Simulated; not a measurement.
## Electronic structure of Ta$_{2}$O$_{5}$ in real space

Input file:

```
crystal:
  lattice:
    - [3.64956, -0.00413, 0.01293]
    - [-0.00438, 3.93174, -0.03953]
    - [0.02186, -0.06307, 6.16355]
  atoms:
    - { symbol: Ta, position: [0.50083, 0.98639, 0.51488] }
    - { symbol: Ta, position: [0.98242, 0.98897, 0.01168] }
    - { symbol: O, position: [0.03011, 0.00053, 0.3243] }
    - { symbol: O, position: [0.99009, 0.03332, 0.67221] }
    - { symbol: O, position: [0.50965, 0.46651, 0.52555] }
    - { symbol: O, position: [0.51108, 0.01559, 0.97729] }
    - { symbol: O, position: [0.01269, 0.45216, 0.00821] }
kpoints:
  mp_grid:
    grid: [3, 3, 2]
hamiltonian:
  xc: pbesol
  pseudopotentials:
    kind: paw
scf:
  occupations:
    method: fixed
output:
  write_density: true
  write_potential: true
  volumetric_format: npy
  elf: true
  stress: true
```

Run with:

```sh
python
```

Below, planes, directions and counts refer to the conventional cell (a = 3.65 Å, b = 3.93 Å, c = 6.16 Å, α = 88.84°, β = 89.59°, γ = 89.87°).

Space group P1; computed pressure about 6 GPa in this cell.

Level of theory: DFT PBEsol, plane waves, PAW.

Core electrons are frozen (PAW), and the valence fields are smoothed inside the atomic spheres.

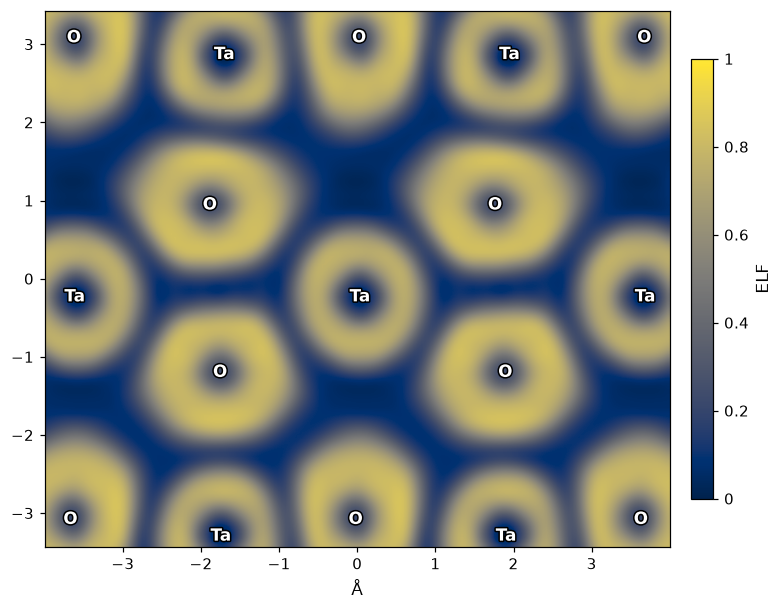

Figure 1. ELF on the (010) plane of the conventional cell.

**What does the map show?**

Atoms in the plane: Ta and O.
Ta–O (1.74 Å): the ELF peaks at about 0.80 in the valence shell of O, 0.5 Å from its nucleus, and drops to about 0.30 between the two atoms; no localised pair shows between them.
Ta–O (1.94 Å): the ELF peaks at about 0.85 in the valence shell of O, 0.6 Å from its nucleus, and drops to about 0.25 between the two atoms: no shared electron pair shows on this line.
The features right at Ta lie inside the PAW spheres, where the map follows smoothed inner orbitals and isn't to be read closely.

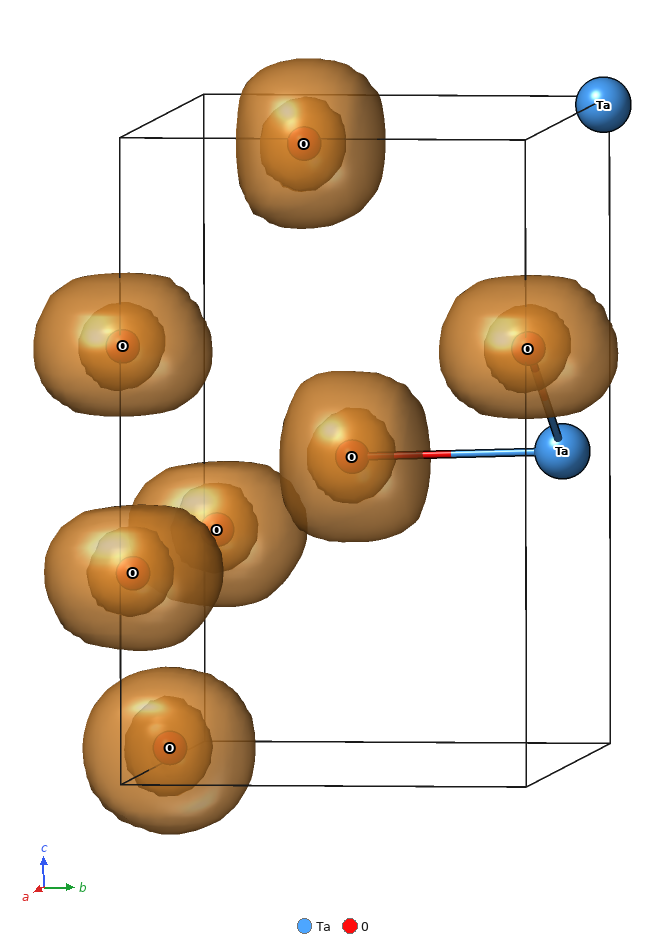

Figure 2. Isosurface of the ELF at 0.75 (orange), seen slightly off an axis. Core shells and regions of very low density are left out. Sticks mark near contacts.

**Identify the bonds, lone pairs and shells in this picture.**

The ELF exceeds this value in five regions wrapped around O (the valence shell of each), counted in one cell of 7 atoms. Regions shared between cells count once.


 Ta–O (1.82 Å): the ELF peaks at about 0.80 in the valence shell of O, 0.5 Å from its nucleus, and drops to about 0.30 between the two atoms: no localised pair shows between them.

**Metal or insulator at this level of theory?**

It is gapped, with a Kohn–Sham gap of 1.3 eV on the k-point mesh (the band edges may lie off the mesh, which would make the gap smaller).

Time and hardware: the run behind this (7 atoms in its input) took 2.9 s on one thread of Intel Xeon Platinum 8559C (Emerald Rapids). The host was shared, so the time is rough. The program was a development build.
